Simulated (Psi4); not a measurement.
# A workflow on C3H5N (propanenitrile), part 2 of 2

Psi4 1.11.

**4. The doublet cation: a structure relaxation at UB97-3c/def2-mTZVP (density fitting) (run 3)**

job.in

```
memory 1.6 GB

molecule system {
  1 2
  C
  C 1 r2
  C 2 r3 1 a3
  N 3 r4 1 a4 2 d4
  H 1 r5 2 a5 3 d5
  H 1 r6 5 a6 2 d6
  H 1 r7 5 a7 6 d7
  H 2 r8 3 a8 1 d8
  H 2 r9 8 a9 3 d9

  r2 = 1.527558
  r3 = 1.45064
  a3 = 112.70533
  r4 = 1.15696
  a4 = 144.31785
  d4 = -179.98882
  r5 = 1.086569
  a5 = 111.04982
  d5 = 60.18218
  r6 = 1.087235
  a6 = 108.3447
  d6 = -120.70863
  r7 = 1.086569
  a7 = 108.12588
  d7 = -117.22233
  r8 = 1.090361
  a8 = 108.20665
  d8 = 122.5397
  r9 = 1.090361
  a9 = 106.41763
  d9 = -116.08911
  symmetry c1
}

set globals {
  reference uks
}

opt("b97-3c")
```

Launch:

```sh
psi4 -n 1 job.in job.out
```

job.out:

```text
Psi4 1.11 release

gradient() will perform analytic gradient computation.

   => Loading Basis Set <=

    Name: DEF2-MTZVP
    Role: ORBITAL
    Keyword: BASIS

   => B973C: Empirical Dispersion <=

        s6 =       1.000000
        s8 =       1.500000
        a1 =       0.370000
        a2 =       4.100000
        s9 =       1.000000

         ---------------------------------------------------------
                                   SCF
                              UKS Reference
                        1 Threads,   1525 MiB Core
         ---------------------------------------------------------

  ==> Geometry <==

    Molecular point group: c1
    Full point group: C1

    Geometry (in Angstrom), charge = 1, multiplicity = 2:

       Center              X                  Y                   Z               Mass
    ------------   -----------------  -----------------  -----------------  -----------------
         C           -0.000033910932     0.886125126518    -1.476719966286    12.000000000000
         C           -0.000033910932     0.886125126518     0.050838033714    12.000000000000
         C           -0.000033910932    -0.452093444798     0.610773266561    12.000000000000
[... 5 lines of this table left out ...]
         H            0.873163341343     1.415408526715     0.433294241946     1.007825032230

  Running in c1 symmetry.

  Rotational constants: A =      0.94307  B =      0.15772  C =      0.14218 [cm^-1]
  Rotational constants: A =  28272.41864  B =   4728.40281  C =   4262.53178 [MHz]
  Nuclear repulsion =  103.274634561320468

  Charge       = 1
  Multiplicity = 2
  Electrons    = 29
  Nalpha       = 15
  Nbeta        = 14

  ==> Algorithm <==

  SCF Algorithm Type is DF.
  DIIS enabled.
  MOM disabled.
  Fractional occupation disabled.
  Guess Type is SAD.
  Energy threshold   = 1.00e-08
  Density threshold  = 1.00e-08
  Integral threshold = 1.00e-12

  ==> Primary Basis <==

  Basis Set: DEF2-MTZVP
    Blend: DEF2-MTZVP
    Number of shells: 51
    Number of basis functions: 91
    Number of Cartesian functions: 95
    Spherical Harmonics?: true
    Max angular momentum: 2

  ==> DFT Potential <==

   => LibXC <=

    Version 7.1.2

   => Composite Functional: B973C <=

    Deriv               =              1
    GGA                 =           TRUE
    Meta                =          FALSE

    Exchange Hybrid     =          FALSE
    MP2 Hybrid          =          FALSE

   => Exchange-Correlation Functionals <=

   => LibXC Density Thresholds  <==

    XC_GGA_XC_B97_3C:  1.00E-14

   => Molecular Quadrature <=

    Radial Scheme          =       TREUTLER
    Pruning Scheme         =           NONE
    Nuclear Scheme         =       TREUTLER

    Blocking Scheme        =         OCTREE
    BS radius alpha        =              1
    Pruning alpha          =              1
    Radial Points          =             75
    Spherical Points       =            302
    Total Points           =         193873
    Total Blocks           =           1491
    Max Points             =            256
    Max Functions          =             89
    Weights Tolerance      =       1.00E-15

   => Loading Basis Set <=

    Name: (DEF2-MTZVP AUX)
    Role: JKFIT
    Keyword: DF_BASIS_SCF

  ==> Integral Setup <==

  DFHelper Memory: AOs need 0.027 GiB; user supplied 0.690 GiB.
  SCF_SUBTYPE=INCORE selected. In-core MEM_DF algorithm will be used.
  Using in-core AOs.

  ==> MemDFJK: Density-Fitted J/K Matrices <==

    J tasked:                   Yes
    K tasked:                    No
    wK tasked:                   No
    Memory [MiB]:               706
    Algorithm:                 Core
    Schwarz Cutoff:           1E-12
    Mask sparsity (%):       1.5216
    Fitting Condition:        1E-10

   => Auxiliary Basis Set <=

  Basis Set: (DEF2-MTZVP AUX)
    Blend: DEF2-UNIVERSAL-JKFIT
    Number of shells: 130
    Number of basis functions: 392
    Number of Cartesian functions: 460
    Spherical Harmonics?: true
    Max angular momentum: 4

  Cached 100.0% of DFT collocation blocks in 0.428 [GiB].

  Minimum eigenvalue in the overlap matrix is 2.2379559749E-04.
  Reciprocal condition number of the overlap matrix is 2.6900111973E-05.
    Using symmetric orthogonalization.

  ==> Pre-Iterations <==

  SCF Guess: Superposition of Atomic Densities via on-the-fly atomic UHF (no occupation information).

   -------------------------
    Irrep   Nso     Nmo
   -------------------------
     A         91      91
   -------------------------
    Total      91      91
   -------------------------

  ==> Iterations <==

                           Total Energy        Delta E     RMS |[F,P]|

[... 1 line left out ...]
   @DF-UKS iter   1:  -171.21249296123682    4.18164e-02   9.27226e-03 DIIS/ADIIS
[... 9 lines left out ...]
   @DF-UKS iter  11:  -171.55610970199410   -5.74954e-07   2.36175e-06 DIIS
[... 17 lines left out ...]
   @S   Expected:                5.000000000E-01
[... 55 lines left out ...]
    Total Energy =                       -171.5561097764162071
[... 320 lines left out ...]
                           Total Energy        Delta E     RMS |[F,P]|
[... 10 lines left out ...]
   @DF-UKS iter   9:  -171.56335513279541   -1.27780e-07   1.74807e-06 DIIS
[... 17 lines left out ...]
   @S   Expected:                5.000000000E-01
[... 19 lines left out ...]
    Total Energy =                       -171.5633551668947518
[... 252 lines left out ...]
                           Total Energy        Delta E     RMS |[F,P]|
[... 10 lines left out ...]
   @DF-UKS iter   9:  -171.56471025233370   -1.60462e-08   6.07970e-07 DIIS
[... 17 lines left out ...]
   @S   Observed:                5.000000000E-01
[... 42 lines left out ...]
 Dipole X            :          0.0000262           -0.0000832           -0.0000570
[... 236 lines left out ...]
   @DF-UKS iter   0:  -171.56486928101631   -1.71565e+02   4.66384e-04
[... 9 lines left out ...]
   @DF-UKS iter  10:  -171.56484942715159   -1.82752e-11   3.29007e-08 DIIS
[... 27 lines left out ...]
    Nuclear Repulsion Energy =            102.8516708557668693
[... 74 lines left out ...]
    Weights Tolerance      =       1.00E-15
[... 177 lines left out ...]
   @DF-UKS iter   3:  -171.56487216487406   -7.60044e-06   3.80599e-05 DIIS
[... 17 lines left out ...]
   @Spin Contamination Metric:   4.067462906E-03
[... 19 lines left out ...]
    DFT Exchange-Correlation Energy =     -24.4736740176407963
[... 126 lines left out ...]
	   Step    Total Energy     Delta E     Max Force     RMS Force      Max Disp      RMS Disp
[... 136 lines left out ...]
   @DF-UKS iter   6:  -171.56488622036812   -1.31818e-08   6.24068e-07 DIIS
[... 17 lines left out ...]
   @S   Expected:                5.000000000E-01
[... 19 lines left out ...]
    Total Energy =                       -171.5648862239909249
[... 241 lines left out ...]
                           Total Energy        Delta E     RMS |[F,P]|
[... 10 lines left out ...]
   @DF-UKS iter   9:  -171.56488841615032   -3.73745e-10   4.38527e-08 DIIS
[... 24 lines left out ...]
  @DF-UKS Final Energy:  -171.56488841616292
[... 35 lines left out ...]
 Dipole Z            :          4.2149973           -4.9200174           -0.7050201
[... 230 lines left out ...]
   @DF-UKS iter   2:  -171.56400503331668    8.08163e-04   3.55097e-04 DIIS/ADIIS
[... 9 lines left out ...]
  Energy and wave function converged.
[... 27 lines left out ...]
    Two-Electron Energy =                 176.4585147075643476
[... 118 lines left out ...]
	   Step    Total Energy     Delta E     Max Force     RMS Force      Max Disp      RMS Disp
[... 125 lines left out ...]
   @DF-UKS iter   6:  -171.56488615550012   -7.31376e-10   2.80775e-07 DIIS
[... 17 lines left out ...]
   @S   Observed:                5.000000000E-01
[... 42 lines left out ...]
 Dipole X            :         -0.0061127            0.0185929            0.0124801
[... 230 lines left out ...]
   @DF-UKS iter   0:  -171.56505528163672   -1.71565e+02   1.29306e-04
[... 9 lines left out ...]
   @DF-UKS iter  10:  -171.56488881872028   -1.70530e-12   7.22083e-09 DIIS
[... 27 lines left out ...]
    One-Electron Energy =                -426.3654457864620326
[... 121 lines left out ...]
	                                 ==> Convergence Check <==
[... 141 lines left out ...]
   @DF-UKS iter   4:  -171.56488962221761   -5.74741e-09   5.29137e-07 DIIS
[... 17 lines left out ...]
   @S   Expected:                5.000000000E-01
[... 19 lines left out ...]
    Total Energy =                       -171.5648896243960451
[... 241 lines left out ...]
                           Total Energy        Delta E     RMS |[F,P]|
[... 10 lines left out ...]
   @DF-UKS iter   9:  -171.56489012683988   -1.16529e-12   3.79307e-09 DIIS
[... 27 lines left out ...]
    One-Electron Energy =                -426.3578137010027831
[... 121 lines left out ...]
	                                 ==> Convergence Check <==
[... 130 lines left out ...]
   @DF-UKS iter   4:  -171.56489044218904   -2.03320e-08   5.71998e-07 DIIS
[... 17 lines left out ...]
   @S   Expected:                5.000000000E-01
[... 55 lines left out ...]
    Total Energy =                       -171.5648904438921818
[... 10 lines left out ...]
Computation Completed

Properties will be evaluated at   0.000000,   0.000000,   0.000000 [a0]

Properties computed using the SCF density matrix

 Multipole Moments:

 ------------------------------------------------------------------------------------
     Multipole            Electronic (a.u.)      Nuclear  (a.u.)        Total (a.u.)
 ------------------------------------------------------------------------------------

 L = 1.  Multiply by 2.5417464519 to convert [e a0] to [Debye]
 Dipole X            :         -0.0024536            0.0071766            0.0047230
 Dipole Y            :         -3.4765819            4.8745596            1.3979777
 Dipole Z            :          4.2216903           -4.9322777           -0.7105874
 Magnitude           :                                                    1.5682150

 ------------------------------------------------------------------------------------

	total time  =         15 seconds =       0.25 minutes

         ------------------------------------------------------------
                                   SCF GRAD
         ------------------------------------------------------------

  ==> Geometry <==

    Molecular point group: c1
    Full point group: C1

    Geometry (in Angstrom), charge = 1, multiplicity = 2:

       Center              X                  Y                   Z               Mass
    ------------   -----------------  -----------------  -----------------  -----------------
         C            0.001439982950     0.804973300372    -1.578409948142    12.000000000000
         C            0.001439982950     0.804973300372    -0.089131715630    12.000000000000
         C            0.001439982950    -0.403152312400     0.632476811558    12.000000000000
[... 5 lines of this table left out ...]
         H            0.819806243840     1.438490155913     0.346179788751     1.007825032230

  Nuclear repulsion =  102.880830717075980

   => Molecular Quadrature <=

    Radial Scheme          =       TREUTLER
    Pruning Scheme         =           NONE
    Nuclear Scheme         =       TREUTLER

    Blocking Scheme        =         OCTREE
    BS radius alpha        =              1
    Pruning alpha          =              1
    Radial Points          =             75
    Spherical Points       =            302
    Total Points           =         193823
    Total Blocks           =           1489
    Max Points             =            256
    Max Functions          =             89
    Weights Tolerance      =       1.00E-15

  -Total Gradient:
     Atom            X                  Y                   Z
    ------   -----------------  -----------------  -----------------
       1       -0.000034319724     0.000029062271    -0.000001472094
       2       -0.000129112080    -0.000034763346    -0.000047677519
       3        0.000234518110     0.000040724624     0.000064561227
[... 5 lines of this table left out ...]
       9       -0.000000106313    -0.000029996516     0.000014794261

	total time  =          3 seconds =       0.05 minutes

    			-----------------------------------------

    			 OPTKING 3.0: for geometry optimizations

    			        with contributions from

    			-----------------------------------------

	                            ===> Fragment 1 <==

	 Z (Atomic Numbers)          Masses                          Geom
	       6.000000            12.000000          0.00272117  1.52117908 -2.98276252
	       6.000000            12.000000          0.00272117  1.52117908 -0.16843453
	       6.000000            12.000000          0.00272117 -0.76184746  1.19520795
[... 5 lines of this table left out ...]
	       1.000000             1.007825          1.54920928  2.71835243  0.65418499

	 - Coordinate -           - BOHR/RAD -       - ANG/DEG -
	 R(1,2)           =         2.814328           1.489278
	 R(1,5)           =         2.081658           1.101566
	 R(1,6)           =         2.046645           1.083038
[... 27 lines of this table left out ...]
	 D(7,1,2,9)       =         1.233571          70.678426

	        --- Internal Coordinate Step in ANG or DEG, aJ/ANG or AJ/DEG ---
	-------------------------------------------------------------------------------
	           Coordinate      Previous         Force          Change          New
	           ----------      --------        ------          ------        ------
	               R(1,2)       1.48928       -0.00018       -0.00010       1.48918
	               R(1,5)       1.10157        0.00016        0.00003       1.10159
	               R(1,6)       1.08304        0.00002        0.00002       1.08306
[... 27 lines of this table left out ...]
	           D(7,1,2,9)      70.67843        0.00000        0.02836      70.70679
	-------------------------------------------------------------------------------

	                                 ==> Convergence Check <==

	Measures of convergence in internal coordinates in au.

	Criteria marked as inactive (o), active & met (*), and active & unmet ( ).

	----------------------------------------------------------------------------------------------
	   Step    Total Energy     Delta E     Max Force     RMS Force      Max Disp      RMS Disp
	----------------------------------------------------------------------------------------------
	  Convergence Criteria     1.00e-06 *    3.00e-04 *             o    1.20e-03 *             o
	----------------------------------------------------------------------------------------------
	    16    -171.56489044   -3.17e-07 *    2.63e-04 *    5.08e-05 o    1.18e-03 *    5.53e-04 o  ~
	----------------------------------------------------------------------------------------------

Next Geometry in Ang
	Fragment 1 (Ang)

	    C   0.0013955033   0.8047572808  -1.5782412051
	    C   0.0011369429   0.8052417277  -0.0890630687
	    C   0.0012574015  -0.4030146077   0.6321368954
[... 5 lines of this table left out ...]
	    H   0.8194726809   1.4387822529   0.3463242062

    Final optimized geometry and variables:
    Molecular point group: c1
    Full point group: C1

    Geometry (in Angstrom), charge = 1, multiplicity = 2:

    C
    C             1          r2
    C             2          r3      1          a3
    N             3          r4      1          a4      2          d4
    H             1          r5      2          a5      3          d5
    H             1          r6      5          a6      2          d6
    H             1          r7      5          a7      6          d7
    H             2          r8      3          a8      1          d8
    H             2          r9      8          a9      3          d9

    a3        =  120.8497007270
    a4        =  150.8556856815
    a5        =  112.1325627855
    a6        =  109.7023960146
    a7        =  102.0477070588
    a8        =  106.6129080688
    a9        =   93.5536910434
    d4        =  179.4361417941
    d5        =   57.0619310553
    d6        = -123.5484796833
    d7        = -116.2620527502
    d8        =  130.5163138582
    d9        = -108.4905589222
    r2        =    1.4892782325
    r3        =    1.4072264788
    r4        =    1.1876421960
    r5        =    1.1015659739
    r6        =    1.0830379380
    r7        =    1.1015652805
    r8        =    1.1227065326
    r9        =    1.1227479900

    Psi4 run time: 0:05:35.26

[set-up sections that repeat, and orbital energies of the middle runs, are left out above]
```

Standard output:

```text
Optimizer: Optimization complete!
```

Run time: 5.6 min. Hardware: 1 thread of Intel Xeon Platinum 8259CL at 2.50GHz (Skylake/Cascade Lake), shared host; peak memory 0.73 GiB.

Step by step:

```
step  energy from the first frame kept (eV)  largest force (eV/Å)
   0                                 0.0000                4.8123
   1                                -0.1972                1.2765
   2                                -0.2340                0.4119
   3                                -0.2378                0.2232
   4                                -0.2387                0.0504
   5                                -0.2388                0.1006
   6                                -0.2389                0.0251
   7                                -0.2378                0.2218
   8                                -0.2386                0.0914
   9                                -0.2387                0.1061
  10                                -0.2388                0.0362
  11                                -0.2388                0.0465
  12                                -0.2389                0.0235
  13                                -0.2389                0.0187
  14                                -0.2389                0.0154
  15                                -0.2389                0.0127
```

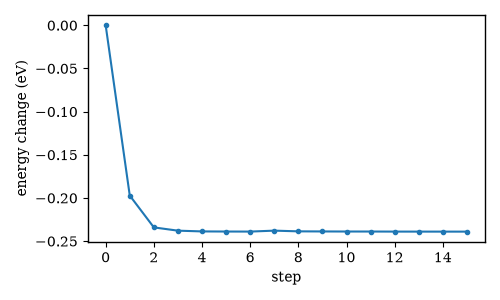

Energy along the run.

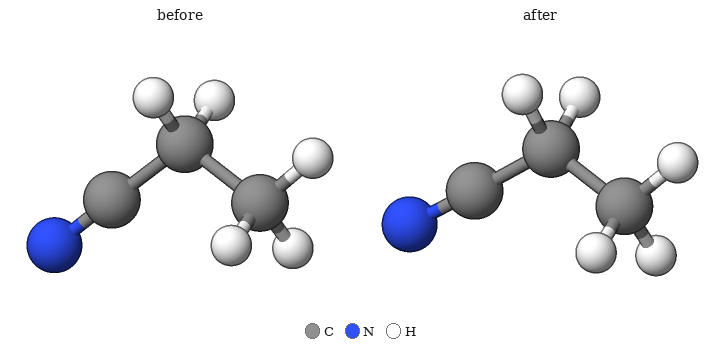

Before and after, at one scale.

After the run. Bond lengths: C1–C2 1.489 Å, C2–C3 1.407 Å, C3–N4 1.188 Å, C1–H5 1.102 Å, C1–H6 1.083 Å, C1–H7 1.102 Å, C2–H8 1.123 Å, C2–H9 1.123 Å. Some angles: C1–C2–C3 120.8°, C2–C3–N4 178.6°, C1–C2–H8 112.8°, C1–C2–H9 112.8°, C3–C2–H8 106.6°, C3–C2–H9 106.6°, C2–C1–H5 112.1°, C2–C1–H6 110.8°, C2–C1–H7 112.1°, H8–C2–H9 93.6°.

**5. The energy at B97-3c/def2-mTZVP (density fitting) (run 4)**

c3h5n.inp

```
memory 1.6 GB

molecule geom {
  0 1
  C     -0.366898     0.882573    -0.550948
  C     -0.081763    -0.237467     0.388285
  C      0.947578    -1.159047     0.121012
  N      1.806364    -1.953493    -0.083525
  H     -0.591558     0.524263    -1.568095
  H     -1.187406     1.489198    -0.187982
  H      0.517263     1.517279    -0.720814
  H     -0.995595    -0.840249     0.637351
  H      0.064123     0.108225     1.446480
  units angstrom
}


energy_value, wavefunction = energy("b97-3c", return_wfn=True)
```

Launch:

```sh
psi4 c3h5n.inp c3h5n.out -n 1
```

c3h5n.out, cut to the lines that bear on the results:

```text
[...]
  Running in c1 symmetry.
[...]
  Nuclear repulsion =  102.880831374211269
[...]
  Multiplicity = 1
[...]
  Nalpha       = 15
  Nbeta        = 15
[...]
    Number of basis functions: 91
[...]
   @DF-RKS iter   1:  -171.46440479156988   -1.94849e-01   1.10424e-02 ADIIS/DIIS
[...]
   @DF-RKS iter  10:  -171.96748719771901   -3.24198e-09   4.70993e-07 DIIS
[...]
  @DF-RKS Final Energy:  -171.96748719771901
   => Energetics <=
    Nuclear Repulsion Energy =            102.8808313742112688
    One-Electron Energy =                -434.1574385189346685
    Two-Electron Energy =                 184.1577810987430155
    DFT Exchange-Correlation Energy =     -24.8118881749816609
    Empirical Dispersion Energy =          -0.0367729767569587
    VV10 Nonlocal Energy =                  0.0000000000000000
    Total Energy =                       -171.9674871977190094
[...]
```

It took 14 s on 1 thread of Intel Xeon Platinum 8259CL at 2.50GHz (Skylake/Cascade Lake), shared host; peak memory 0.68 GiB.

**6. Summary of results**

What follows sums up all 2 parts.

| quantity | value |
| --- | --- |
| run 1, B97-3c/def2-mTZVP: total energy at the end | -171.97738 Eh |
| run 1, B97-3c/def2-mTZVP: dipole moment | 4.06 D |
| run 1, B97-3c/def2-mTZVP: HOMO energy | -7.90 eV |
| run 1, B97-3c/def2-mTZVP: LUMO energy | -0.30 eV |
| run 1, B97-3c/def2-mTZVP: HOMO–LUMO gap | 7.60 eV |
| doublet cation, run 2: total energy | -171.55611 Eh |
| doublet cation, run 2: HOMO energy (highest over α and β) | -15.19 eV |
| doublet cation, run 2: LUMO energy (lowest over α and β) | -14.86 eV |
| doublet cation, run 2: ⟨S²⟩ | 0.753 |
| doublet cation, run 3: total energy at the end | -171.56489 Eh |
| doublet cation, run 3: HOMO energy (highest over α and β) | -14.99 eV |
| doublet cation, run 3: LUMO energy (lowest over α and β) | -14.29 eV |
| doublet cation, run 3: ⟨S²⟩ | 0.754 |
| run 4, B97-3c/def2-mTZVP: total energy | -171.96749 Eh |
| run 4, B97-3c/def2-mTZVP: dipole moment | 4.15 D |
| run 4, B97-3c/def2-mTZVP: HOMO energy | -7.52 eV |
| run 4, B97-3c/def2-mTZVP: LUMO energy | -0.63 eV |
| run 4, B97-3c/def2-mTZVP: HOMO–LUMO gap | 6.89 eV |
| adiabatic ionisation energy (to the doublet cation, no zero-point term) | 11.224 eV |

**Reading.** The adiabatic ionisation energy (to the doublet cation, no zero-point term) is 11.22 eV (1083 kJ/mol). The optimisation (run 1, B97-3c/def2-mTZVP) took 3 steps and changed the energy by -0.005 eV. At B97-3c/def2-mTZVP: Experiment gives 4.02 D for the dipole moment (NIST CCCBDB), so the computed value is 0.04 D (0.9 %) too high. The optimisation (doublet cation, run 3) took 16 steps and changed the energy by -0.239 eV.
